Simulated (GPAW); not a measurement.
Two runs for the Cu K edge of atom 3 in CuI (Cmcm). Run A: GPAW, LDA, full core hole (charged cell), 8-atom cell with 6.8 Å between holes, 3×3×3 k points, dipole transitions, Gaussian full width 1.55 eV up to 4 eV, rising linearly to 3.5 eV at 25 eV. Run B has a fault in its input.

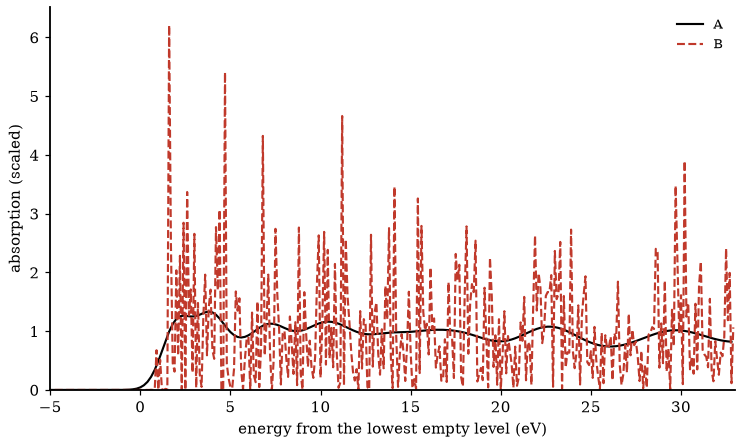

Energy from the lowest empty level; intensity scaled to a mean of 1 over the first 20 eV.

**Question.** What went wrong in run B?

The broadening is far too small for the k mesh. The scaled spectrum changes by 99 % r.m.s. Another feature, at 1.6 eV (6.21), becomes the highest below 24 eV; the one at 3.8 eV (1.33) is now at 3.9 eV (1.71). Other settings could leave a like mark; this is the one that was changed.

What the underlying runs cost (GPAW, LDA, CuI, cutoff 430 eV), all on 4 MPI ranks of Intel Xeon Platinum 8375C at 2.90GHz (Ice Lake), shared host:

| run | atoms | k-mesh | spectrum's k-mesh | empty bands | core hole | wall time |
| --- | --- | --- | --- | --- | --- | --- |
| SCF | 4 | 5×5×6 | – | – | – | 14 s |
| core-level spectrum | 8 | 3×3×3 | 3×3×3 | 145 | FCH | 53 s |
| core-level spectrum (altered settings) | 8 | 3×3×3 | 3×3×3 | 145 | FCH | 49 s |

[Hosts, paths, dates, database ids (printed as entryN), source tags and the programs' standing remarks are cut or masked in the printed files.]

[Lists of maxima count a maximum above −3 eV only where it reaches 4 % of the highest in the window and stands out from its surroundings by 2 % of it (1.5 % where it reaches 55 %); shoulders and weaker maxima are passed over, and of the rest the first, up to two pre-edge ones and the few strongest are named.]
